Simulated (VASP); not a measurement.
# Neighbours in YSn₃, shell by shell

YSn₃, cubic, space group Pm3̄m (No. 221), with a = 4.649 Å. The picture shows the structure after relaxing cell and atoms with PBEsol in VASP.

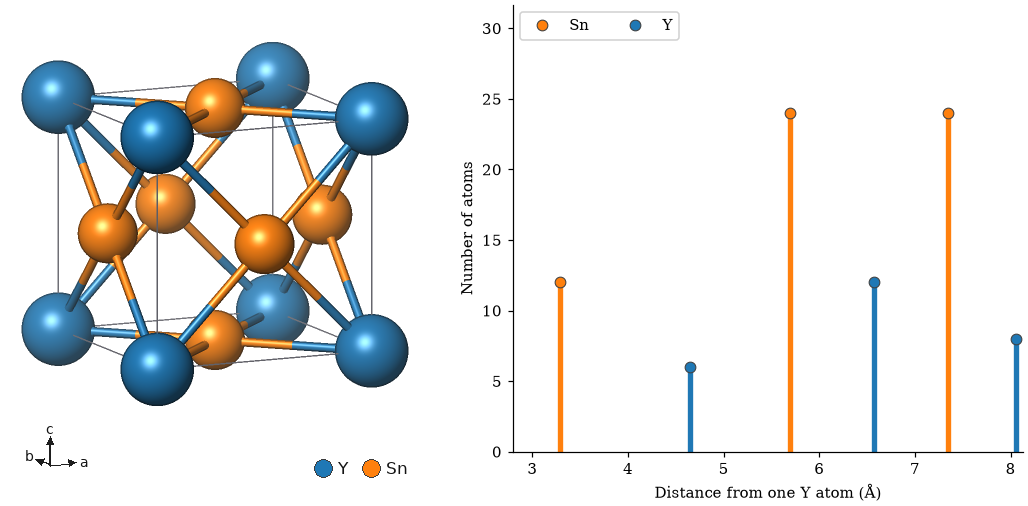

Counting outward from one Y, the atoms come in shells: 12 Sn at 3.29 Å, 6 Y at 4.65 Å, 24 Sn at 5.69 Å and 12 Y at 6.57 Å. These are the distances at which a pair distribution function of the crystal peaks. The nearest other Y atoms lie 4.65 Å away, 1.41 times as far as the first shell.

| distance (Å) | element | atoms |
| --- | --- | --- |
| 3.287 | Sn | 12 |
| 4.649 | Y | 6 |
| 5.693 | Sn | 24 |
| 6.574 | Y | 12 |
| 7.350 | Sn | 24 |
| 8.052 | Y | 8 |

The structure is taken as given: this run doesn't tell whether it is the form that the compound takes at room conditions.

Run time: 2.8 min on 4 MPI ranks of Intel Xeon Platinum 8375C at 2.90GHz (Ice Lake), shared host (VASP, cell relaxation, PBEsol, spin-orbit, YSn3, 4 atoms, k-mesh 6×6×6, cutoff 400 eV).
